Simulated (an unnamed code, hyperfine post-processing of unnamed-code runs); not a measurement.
# Fermi-contact shifts in NaMnF4

Aim: the shifts that the unpaired electrons of Mn give to the NMR lines of 23Na and 19F in NaMnF4 at 340 K.

Main program and level: unnamed code; DFT, PBEsol+U, plane-wave PAW, default files (PAW set soft_2), collinear spin, scalar-relativistic.

**1. The structure**

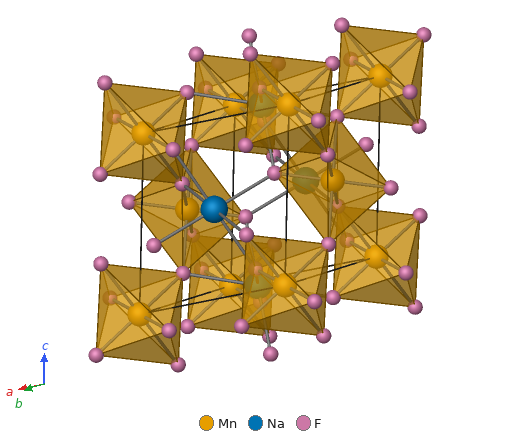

The cell as given, from a free direction (manganese orange, sodium blue, fluorine pink). Some periodic images of atoms are drawn too.

As a file:

```cif
data_structure
_symmetry_space_group_name_H-M 'P2_1/c'
_symmetry_Int_Tables_number 14
_cell_length_a 5.7360
_cell_length_b 4.8920
_cell_length_c 5.7480
_cell_angle_alpha 90.000
_cell_angle_beta 108.070
_cell_angle_gamma 90.000
_cell_volume 153.34
loop_
_atom_site_label
_atom_site_type_symbol
_atom_site_symmetry_multiplicity
_atom_site_Wyckoff_symbol
_atom_site_fract_x
_atom_site_fract_y
_atom_site_fract_z
_atom_site_occupancy
Mn1 Mn 2 a 0.00000 0.00000 0.00000 1
Na1 Na 2 d 0.50000 0.00000 0.50000 1
F1 F 4 e 0.30432 0.84401 0.11420 1
F2 F 4 e 0.87309 0.73488 0.16365 1
```

The cell is an entry of the Crystallography Open Database; it need not be the form that is stable at ambient conditions. The atoms were relaxed beforehand at this level of theory at fixed cell, with all moments parallel.

**2. Saturated spin state**

The hyperfine field is read from the state with all Mn moments parallel, which stands for the saturated paramagnet. A Hubbard U holds the open shell closer to the ion than the plain functional does, which changes how much spin reaches the ligands.

Input file input.yaml:

```yaml
crystal:
  lattice:
    - [5.736, 0.0, 0.0]
    - [0.0, 4.892, 0.0]
    - [-1.7829071572, 0.0, 5.4644987024]
  atoms:
    - { symbol: Mn, position: [0.0, 0.0, 0.0], spin: 4.0 }
    - { symbol: Mn, position: [0.0, 0.5, 0.5], spin: 4.0 }
    - { symbol: Na, position: [0.5, 0.0, 0.5] }
    - { symbol: Na, position: [0.5, 0.5, 0.0] }
    - { symbol: F, position: [0.3043186188, 0.8440146924, 0.1141957497] }
    - { symbol: F, position: [0.6956813812, 0.3440146924, 0.3858042503] }
    - { symbol: F, position: [0.6956813812, 0.1559853076, 0.8858042503] }
    - { symbol: F, position: [0.3043186188, 0.6559853076, 0.6141957497] }
    - { symbol: F, position: [0.8730869576, 0.734881519, 0.1636476118] }
    - { symbol: F, position: [0.1269130424, 0.234881519, 0.3363523882] }
    - { symbol: F, position: [0.1269130424, 0.265118481, 0.8363523882] }
    - { symbol: F, position: [0.8730869576, 0.765118481, 0.6636476118] }
magnetization:
  spin_polarized: true
kpoints:
  mp_grid: { grid: [4, 4, 4] }
scf:
  lower_state_search: "off"
  occupations: { method: fermi_dirac, width: 0.02 }
hamiltonian:
  xc: pbesol
  hubbard: [{ species: Mn, l: d, u_eff: 3.9 }]
output:
  efg:
    contact_densities: true
    quadrupole_moments_barn: { Mn: 0.33, Na: 0.104 }
  forces: false
  write_density: true
  write_potential: true
  elf: true
  volumetric_format: npy
```

On the command line:

```
$ dft run input.yaml --threads 4 --pin off --max-ram 8192MiB --backend cpu --events-out ev --progress --plain --runs-dir out
```

Numbers of over 12 decimals in the logs are rounded to 6 here.

What it wrote:

```text
[a pick of lines, long numbers rounded; other set-up, energy and force rows are left out]
Functional definition: PBEsol
Crystal: 12 atoms, lattice volume = 153.337 Å³
Basis set: ecut = 420 eV, 2989 PW (Γ)
Symmetry: 4 space group operations
Magnetic group: BNS 14.75 (UNI 82), of the structure as read, at distance tolerance 5.4e-5 Å
k-points: 30 of 64
Functional: x = pbesol(κ = 0.804, μ = 0.123457), c = pbesol(β = 0.046)
SCF iter   1: F=—  HF=-17129.236336 eV  |F-HF|=—  |Δ(HF+E_count)|=         —  Δρ=3.69e-1 (↑1.75e-1 ↓3.69e-1)  dr2=4.37e2  dr2_m=1.65e1  M=3.602 μB ∫|m|=3.726 μB  β_m=0.30  ethr=3.10e-3  ⟨swp⟩=5.8  Hψ=14965  notcnv=0  defer=23
preconditioner: auto → Kerker (q_TF=auto, 2.557 Å⁻¹)  [metal: Δε(μ)=0.004 eV  Ē_g=16.999 eV  σ=0.020 eV  W_gap=0.05  n_scr=34 (ndim 8)  ℏωp=27.5 eV  f_vac=0.089  D(μ)=12.56/eV (n_scr^D=144)]
SCF iter   2: F=—  HF=-17101.308431 eV  |F-HF|=—  |Δ(HF+E_count)|=    2.79e1  Δρ=8.01e-2 (↑7.77e-2 ↓8.01e-2)  dr2=2.01e1  dr2_m=8.01e-1  M=8.000 μB ∫|m|=8.305 μB  β_m=0.30  ethr=3.10e-3  ⟨swp⟩=4.1  Hψ=12530  notcnv=0  defer=353
preconditioner: auto → Resta (q_TF=auto, 2.557 Å⁻¹)  ε∞=3.1  [insulator: Δε(μ)=1.069 eV  Ē_g=18.937 eV  σ=0.020 eV  W_gap=1.00  n_scr=34 (ndim 8)  ℏωp=27.5 eV  f_vac=0.066  D(μ)=0.00/eV (n_scr^D=0)  ε∞_Penn≈3.1]
SCF iter   3: F=—  HF=-17098.242812 eV  |F-HF|=—  |Δ(HF+E_count)|=    3.07e0  Δρ=5.00e-2 (↑4.06e-2 ↓5.00e-2)  dr2=6.52e0  dr2_m=5.32e-1  M=8.000 μB ∫|m|=8.358 μB  β_m=0.30  ethr=3.10e-3  ⟨swp⟩=3.4  Hψ=8572  notcnv=0  defer=457
SCF iter   4: F=—  HF=-17097.635154 eV  |F-HF|=—  |Δ(HF+E_count)|=   6.08e-1  Δρ=2.72e-2 (↑2.20e-2 ↓2.72e-2)  dr2=1.48e0  dr2_m=3.81e-1  M=8.000 μB ∫|m|=8.409 μB  β_m=0.43  ethr=3.10e-3  ⟨swp⟩=3.1  Hψ=8466  notcnv=0  defer=473
SCF iter   5: F=—  HF=-17098.065660 eV  |F-HF|=—  |Δ(HF+E_count)|=   4.31e-1  Δρ=1.28e-2 (↑1.01e-2 ↓1.28e-2)  dr2=4.38e-1  dr2_m=8.30e-2  M=8.000 μB ∫|m|=8.384 μB  β_m=0.58  ethr=1.42e-3  ⟨swp⟩=3.5  Hψ=7295  notcnv=0  defer=474
SCF iter   6: F=—  HF=-17098.213927 eV  |F-HF|=—  |Δ(HF+E_count)|=   1.48e-1  Δρ=2.86e-3 (↑2.86e-3 ↓2.30e-3)  dr2=2.94e-2  dr2_m=2.61e-3  M=8.000 μB ∫|m|=8.340 μB  β_m=0.68  ethr=4.21e-4  ⟨swp⟩=3.0  Hψ=7021  notcnv=0  defer=474
SCF iter   7: F=—  HF=-17098.214143 eV  |F-HF|=—  |Δ(HF+E_count)|=   2.16e-4  Δρ=1.25e-3 (↑1.25e-3 ↓1.05e-3)  dr2=5.94e-3  dr2_m=5.30e-4  M=8.000 μB ∫|m|=8.323 μB  β_m=0.72  ethr=2.82e-5  ⟨swp⟩=2.6  Hψ=6134  notcnv=0  defer=474
SCF iter   8: F=—  HF=-17098.216167 eV  |F-HF|=—  |Δ(HF+E_count)|=   2.02e-3  Δρ=6.85e-4 (↑5.05e-4 ↓6.85e-4)  dr2=1.68e-3  dr2_m=9.63e-5  M=8.000 μB ∫|m|=8.316 μB  β_m=0.84  ethr=5.71e-6  ⟨swp⟩=2.2  Hψ=6345  notcnv=0  defer=474
SCF iter   9: F=—  HF=-17098.216758 eV  |F-HF|=—  |Δ(HF+E_count)|=   5.91e-4  Δρ=4.43e-4 (↑4.32e-4 ↓4.43e-4)  dr2=6.77e-4  dr2_m=1.36e-5  M=8.000 μB ∫|m|=8.312 μB  β_m=0.73  ethr=1.62e-6  ⟨swp⟩=2.0  Hψ=6646  notcnv=0  defer=474
SCF iter  10: F=—  HF=-17098.216687 eV  |F-HF|=—  |Δ(HF+E_count)|=   7.14e-5  Δρ=8.59e-5 (↑8.59e-5 ↓6.16e-5)  dr2=2.10e-5  dr2_m=6.91e-7  M=8.000 μB ∫|m|=8.310 μB  β_m=0.77  ethr=6.51e-7  ⟨swp⟩=2.0  Hψ=6251  notcnv=0  defer=474
SCF iter  11: F=—  HF=-17098.216699 eV  |F-HF|=—  |Δ(HF+E_count)|=   1.18e-5  Δρ=3.44e-5 (↑3.44e-5 ↓2.09e-5)  dr2=3.11e-6  dr2_m=1.97e-7  M=8.000 μB ∫|m|=8.310 μB  β_m=0.88  ethr=2.02e-8  ⟨swp⟩=2.0  Hψ=5961  notcnv=0  defer=474
SCF iter  12: F=—  HF=-17098.216702 eV  |F-HF|=—  |Δ(HF+E_count)|=   3.27e-6  Δρ=2.56e-5 (↑2.56e-5 ↓1.47e-5)  dr2=1.75e-6  dr2_m=6.81e-8  M=8.000 μB ∫|m|=8.310 μB  β_m=0.72  ethr=2.99e-9  ⟨swp⟩=2.0  Hψ=6666  notcnv=0  defer=474
SCF iter  13: F=-17098.216702 eV  HF=-17098.216702 eV  |F-HF|=9.96e-9  |Δ(HF+E_count)|=   3.95e-7  Δρ=5.48e-6 (↑5.48e-6 ↓4.08e-6)  dr2=7.99e-8  dr2_m=7.38e-9  M=8.000 μB ∫|m|=8.310 μB  ethr=9.62e-11  ⟨swp⟩=9.6  Hψ=18164  notcnv=0
SCF 1 converged in 13 iterations: F = -17098.216702 eV  dr2 = 7.99e-8
SCF converged after 13 iterations
Magnetization: 8.0000 μB (56.0000 up, 48.0000 down)
Absolute magnetization: 8.3303 μB (∫|ρ↑−ρ↓|, with the PAW one-centre terms)
Per-site moments (μB) at R_I (Å): [(3.252581, 0.754928), (3.252581, 0.754928), (0.000580688, 0.920529), (0.000580688, 0.920529), (0.00539492, 0.754928), (0.00539492, 0.754928), (0.00539492, 0.754928), (0.00539492, 0.754928), (0.030492, 0.774102), (0.030492, 0.774102), (0.030492, 0.774102), (0.030492, 0.774102)]
Free energy (F): -17098.216702 eV
Fermi energy:    4.026363 eV
--- PAW observables at the nuclei: V_zz in 10²¹ V/m², potentials from the cell's mean, atoms counted from 1 ---
  atom   1  Mn V_zz =    -2.148950   η = 0.6958   by run symmetry: allowed   C_q = -17.1473 MHz
            electrostatic potential = -3021.496047 V   contact ρ = 87587.977749 e/Å³   contact ρ_s (e/Å³): all electrons -2.578517, valence +5.964317
  atom   2  Mn V_zz =    -2.148950   η = 0.6958   by run symmetry: allowed   C_q = -17.1473 MHz
            electrostatic potential = -3021.496047 V   contact ρ = 87587.977749 e/Å³   contact ρ_s (e/Å³): all electrons -2.578517, valence +5.964317
  atom   3  Na V_zz =    +0.948266   η = 0.6425   by run symmetry: allowed   C_q = +2.3846 MHz
            electrostatic potential = -977.392294 V   contact ρ = 5875.700707 e/Å³   contact ρ_s (e/Å³): all electrons +0.026724, valence +0.026020
  atom   4  Na V_zz =    +0.948266   η = 0.6425   by run symmetry: allowed   C_q = +2.3846 MHz
            electrostatic potential = -977.392294 V   contact ρ = 5875.700707 e/Å³   contact ρ_s (e/Å³): all electrons +0.026724, valence +0.026020
  atom   5  F  V_zz =   +10.977307   η = 0.2627   by run symmetry: allowed
            electrostatic potential = -734.946782 V   contact ρ = 3109.227319 e/Å³   contact ρ_s (e/Å³): all electrons +0.034597, valence +0.049126
  atom   6  F  V_zz =   +10.977307   η = 0.2627   by run symmetry: allowed
            electrostatic potential = -734.946782 V   contact ρ = 3109.227319 e/Å³   contact ρ_s (e/Å³): all electrons +0.034597, valence +0.049126
  atom   7  F  V_zz =   +10.977307   η = 0.2627   by run symmetry: allowed
            electrostatic potential = -734.946782 V   contact ρ = 3109.227319 e/Å³   contact ρ_s (e/Å³): all electrons +0.034597, valence +0.049126
  atom   8  F  V_zz =   +10.977307   η = 0.2627   by run symmetry: allowed
            electrostatic potential = -734.946782 V   contact ρ = 3109.227319 e/Å³   contact ρ_s (e/Å³): all electrons +0.034597, valence +0.049126
  atom   9  F  V_zz =   +11.186988   η = 0.3173   by run symmetry: allowed
            electrostatic potential = -734.590304 V   contact ρ = 3109.358354 e/Å³   contact ρ_s (e/Å³): all electrons +0.619151, valence +0.709554
  atom  10  F  V_zz =   +11.186988   η = 0.3173   by run symmetry: allowed
            electrostatic potential = -734.590304 V   contact ρ = 3109.358354 e/Å³   contact ρ_s (e/Å³): all electrons +0.619151, valence +0.709554
  atom  11  F  V_zz =   +11.186988   η = 0.3173   by run symmetry: allowed
            electrostatic potential = -734.590304 V   contact ρ = 3109.358354 e/Å³   contact ρ_s (e/Å³): all electrons +0.619151, valence +0.709554
  atom  12  F  V_zz =   +11.186988   η = 0.3173   by run symmetry: allowed
            electrostatic potential = -734.590304 V   contact ρ = 3109.358354 e/Å³   contact ρ_s (e/Å³): all electrons +0.619151, valence +0.709554
--- Band table (eV; the first three rows and the last of 60) ---
  k-point 0 ↑: bands = ["-77.9966", "-77.9964", "-46.9518", "-46.9512", "-46.9087", "-46.9087", "-46.5861", "-46.5844", "-44.9795", "-44.9780", "-19.1346", "-18.7137", "-18.6472", "-18.6465", "-18.4057", "-18.3439", "-18.3412", "-18.3152", "-17.0771", "-17.0703", "-17.0372", "-17.0348", "-16.8727", "-16.8244", "-3.3432", "-3.1020", "-2.8111", "-2.7471", "-2.6211", "-2.1754", "-2.0742", "-1.5872", "-1.5489", "-1.4513" [...]
  k-point 1 ↑: bands = ["-77.9966", "-77.9964", "-46.9517", "-46.9513", "-46.9087", "-46.9087", "-46.5858", "-46.5847", "-44.9792", "-44.9782", "-19.0880", "-18.8023", "-18.6414", "-18.6397", "-18.4029", "-18.3619", "-18.3246", "-18.2892", "-17.0585", "-17.0515", "-17.0312", "-17.0208", "-16.9024", "-16.8566", "-3.2007", "-2.9372", "-2.7409", "-2.6916", "-2.4254", "-2.2001", "-2.1669", "-1.8858", "-1.8317", "-1.5620" [...]
  k-point 2 ↑: bands = ["-77.9965", "-77.9965", "-46.9515", "-46.9515", "-46.9087", "-46.9087", "-46.5853", "-46.5853", "-44.9786", "-44.9786", "-18.9614", "-18.9614", "-18.6373", "-18.6373", "-18.3842", "-18.3842", "-18.2932", "-18.2932", "-17.0470", "-17.0470", "-16.9854", "-16.9854", "-16.9303", "-16.9303", "-2.8489", "-2.8489", "-2.6472", "-2.6472", "-2.3450", "-2.3450", "-2.0535", "-2.0535", "-1.9006", "-1.9006" [...]
  k-point 29 ↓: bands = ["-73.7297", "-73.7297", "-44.9778", "-44.9778", "-43.0940", "-43.0940", "-42.8889", "-42.8889", "-41.9326", "-41.9326", "-18.7541", "-18.7541", "-18.5783", "-18.5783", "-18.3635", "-18.3635", "-18.2634", "-18.2634", "-17.0727", "-17.0727", "-17.0309", "-17.0309", "-16.8408", "-16.8408", "-2.0728", "-2.0728", "-1.4395", "-1.4395", "-1.1819", "-1.1819", "-0.8509", "-0.8509", "-0.4674", "-0.4674 [...]
Occupation matrices written to <dir>
```

It took 15 s on 4 threads of Arm Neoverse V2, shared host; peak memory 0.9 GiB; 57 s of CPU time.

The cell holds 8.00 μB on 2 Mn, so S = 2.00. The contact field is B = (2μ₀/3) μB ρ_s, 7.769 T for 1 e/Å³, and A_iso = γB/(2πS) sums over all ions. The valence part leaves out the polarisation of the shells that the files keep in the core (H has none; for Li and Na most or all inner electrons count as valence):

```csv
site,atom,atoms in cell,links to Mn,field (T),valence part (T),A_iso (MHz)
Na,3,2,"6 Mn through links of 96° (2), 110° (2), 126° (2) and 136° (2)",0.208,0.202,1.17
F(1),5,4,bonded to 1 Mn at 1.83 Å,0.269,0.382,5.39
F(2),9,4,bonded to 2 Mn at 1.88 to 2.17 Å,4.81,5.51,96.4
```

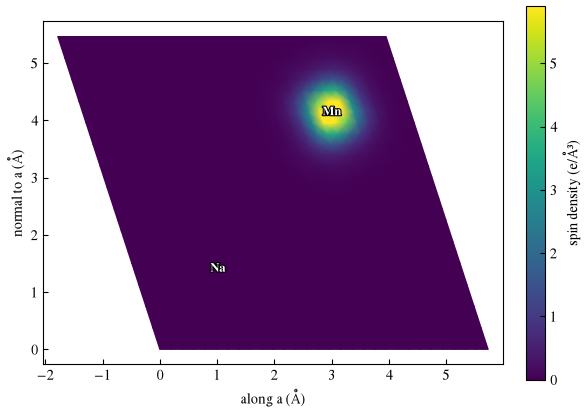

Spin density in the ac plane at fractional y = 0.000, with atoms of Mn and Na within 0.2 Å of it. The map starts off the cell's origin, so that atoms lie inside it.

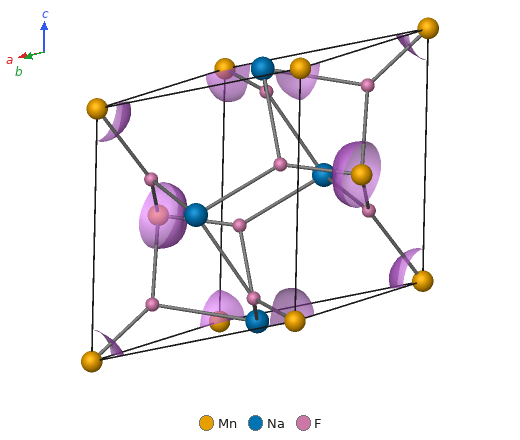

Surface of spin density = 0.58 e/Å³, which holds about 70 % of the integral of its size. Bonds to atoms that aren't drawn are left out.

**3. Spin flips**

Above the ordering point the moments are not free: their couplings set the Weiss constant, which scales every shift. Reversing one ion measures these couplings, and shows at once how much of each shift that ion sends.

input.yaml, as its differences from that of step 2:

```diff
@@ -6,4 +6,4 @@
   atoms:
-    - { symbol: Mn, position: [0.0, 0.0, 0.0], spin: 4.0 }
-    - { symbol: Mn, position: [0.0, 0.5, 0.5], spin: 4.0 }
+    - { symbol: Mn, position: [0.0, 0.0, 0.0], spin: -3.3 }
+    - { symbol: Mn, position: [0.0, 0.5, 0.5], spin: 3.3 }
     - { symbol: Na, position: [0.5, 0.0, 0.5] }
@@ -33,5 +33 @@
   forces: false
-  write_density: true
-  write_potential: true
-  elf: true
-  volumetric_format: npy
```

What it wrote:

```text
[a pick of lines, long numbers rounded; other set-up, energy and force rows are left out]
[...]
atom   1  Mn V_zz =    -2.593451   η = 0.1586   by run symmetry: allowed   C_q = -20.6941 MHz
[...]
atom   2  Mn V_zz =    -2.593957   η = 0.1585   by run symmetry: allowed   C_q = -20.6981 MHz
[...]
atom   3  Na V_zz =    +0.949018   η = 0.6406   by run symmetry: allowed   C_q = +2.3865 MHz
[...]
atom   4  Na V_zz =    +0.949013   η = 0.6406   by run symmetry: allowed   C_q = +2.3865 MHz
[...]
atom   5  F  V_zz =   +11.035017   η = 0.2656   by run symmetry: allowed
[...]
atom   6  F  V_zz =   +11.034693   η = 0.2656   by run symmetry: allowed
[...]
atom   7  F  V_zz =   +11.035017   η = 0.2656   by run symmetry: allowed
[...]
atom   8  F  V_zz =   +11.034693   η = 0.2656   by run symmetry: allowed
[...]
atom   9  F  V_zz =   +10.662431   η = 0.3583   by run symmetry: allowed
[...]
atom  10  F  V_zz =   +10.662205   η = 0.3583   by run symmetry: allowed
[...]
atom  11  F  V_zz =   +10.662431   η = 0.3583   by run symmetry: allowed
[...]
atom  12  F  V_zz =   +10.662205   η = 0.3583   by run symmetry: allowed
[...]
Occupation matrices written to <dir>
```

The job ended after 16 s (4 threads; peak memory 0.99 GiB; 60 s of CPU time).

The parallel state has -17098.2167 eV at zero smearing. Each flip reverses one ion with all its periodic images. It gives an energy and, by half the change of the contact field, the share of that set of ions in each shift at 340 K (ppm; atoms of one site can get unlike shares):

```csv
atom reversed,energy (eV),change (meV),Na,F(1),F(2)
Mn1,-17098.1957,21.0,285 / 535,78 / 984,2620 / 16400
```

In mean-field theory Θ = ΔE (S + 1) / (6 S k_B): Θ = 61 K. Couplings between an ion and its own images are missing, but in this cell they lie beyond the nearest magnetic neighbours. Θ = 0 is used for the shifts.

**4. The ladder of functionals**

Spin transfer to the ligands hangs on how far the functional delocalises the open shell, so other levels show how much the fields depend on it.

Contact fields (T) with all moments parallel; times on 4 threads of Arm Neoverse V2, shared host.

```csv
level,moment (μB),time,Na,F(1),F(2)
PBEsol +U Mn 3.9 eV,8.00,15 s,0.208,0.269,4.81
PBEsol +U Mn 5 eV,8.00,13 s,0.186,0.203,4.48
PBEsol +U Mn 3 eV,8.00,17 s,0.226,0.319,5.10
```

**5. Shifts at temperature**

The shift is δ = B · g μB (S + 1) / (3 k_B (T − Θ)) with g = 2; at 340 K and Θ = 0 K one tesla gives 3951 ppm. The anisotropy is a sum over point dipoles on the Mn ions, scaled alike; on atoms bound to Mn, spin in their own p shell adds an anisotropy that this leaves out.

```csv
site,nucleus,δ_iso (ppm),with the calculated Θ,reduced anisotropy (ppm),asymmetry
Na,23Na,820,999,1180,0.03
F(1),19F,1060,1290,4560,0.04
F(2),19F,19000,23200,5630,0.12
```

The reduced anisotropy is δ_zz − δ_iso, with zz the principal value farthest from δ_iso. The Weiss constant adds its own doubt: exchange couplings from semilocal functionals with a U can miss even their sign, and a Θ lower by 100 K would lower every shift by 23 %.

23Na MAS at 11.7 T (131.8 MHz), 20 kHz, 340 K; contact and dipolar shift alone, no orbital or quadrupolar part; lines under 1.5 % of the strongest are left out. Lines of the NMR spectrum (strongest = 100):

```csv
position (ppm),label,intensity
-89.8,Na -6,2.3
61.9,Na -5,9.1
213.6,Na -4,42
365.3,Na -3,100
517.0,Na -2,79
668.7,Na -1,51
820.4,Na centre,14
972.1,Na +1,37
1123.8,Na +2,42
1275.5,Na +3,12
1427.2,Na +4,34
1578.9,Na +5,29
1730.6,Na +6,24
1882.2,Na +7,13
2033.9,Na +8,5.5
2185.6,Na +9,1.9
```

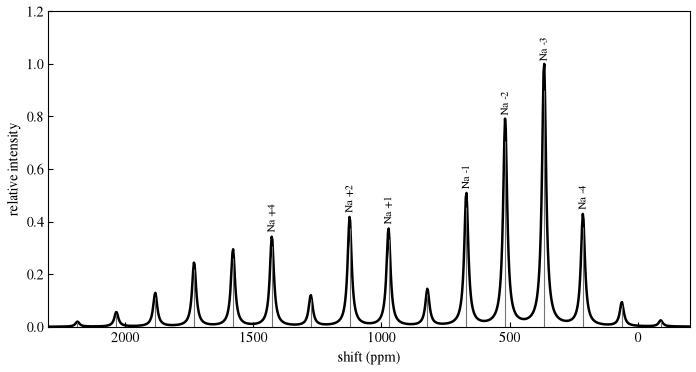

The NMR spectrum, broadened with Lorentzians of width 19 ppm; bars mark the lines.

**6. Summary of results**

| Property | Result |
| --- | --- |
| spin of Mn | 2.00 |
| Weiss constant, mean field (rough, not used) | 61 K |
| 23Na contact shift at 340 K, Θ = 0 K | 820 ppm |
| 19F contact shift at 340 K, Θ = 0 K | 1060, 19000 ppm |

At 340 K the Mn moments shift 23Na on Na by 820 ppm, 19F on F(1) by 1060 ppm and 19F on F(2) by 19000 ppm, scaled with a pure Curie law. No measured Weiss constant is at hand, and the one from single flips is too rough to scale with, so the shifts are given for a pure Curie law; each 30 K of Θ would move them by about 9 %. The calculated Θ of 61 K would multiply them by 1.22. Over the levels shown that keep the moment, the field at Na runs from 0.186 T (PBEsol +U Mn 5 eV) to 0.226 T (PBEsol +U Mn 3 eV). 2 further runs of this session (trial settings, or flips that did not finish) are not shown. All this holds only well above the ordering temperature and the strongest exchange, neither of which is computed. The orbital (chemical) shift and the pseudocontact shift from g anisotropy are not included. For anions bound to the magnetic ion the point-dipole anisotropy lacks the spin in their own p orbitals, and their lines are broad and relax fast. On F(1) total and valence fields differ by over a quarter of the total (by up to 0.42 times the total); that core part hangs on the functional and on the program's treatment of the cores, and where it exceeds the total neither size nor sign of the shift is settled. The dipole sum is for a spherical crystallite; bulk susceptibility, which broadens real lines, and quadrupolar couplings are left out.

[Logs are printed without paths, hosts, clocks, repeated set-up lines and the standing remarks that a program may print on its own settings, such as how far it seeks lower states.]

[Hosts, paths, dates, database ids (printed as entryN), source tags and the programs' standing remarks are cut or masked in the printed files.]
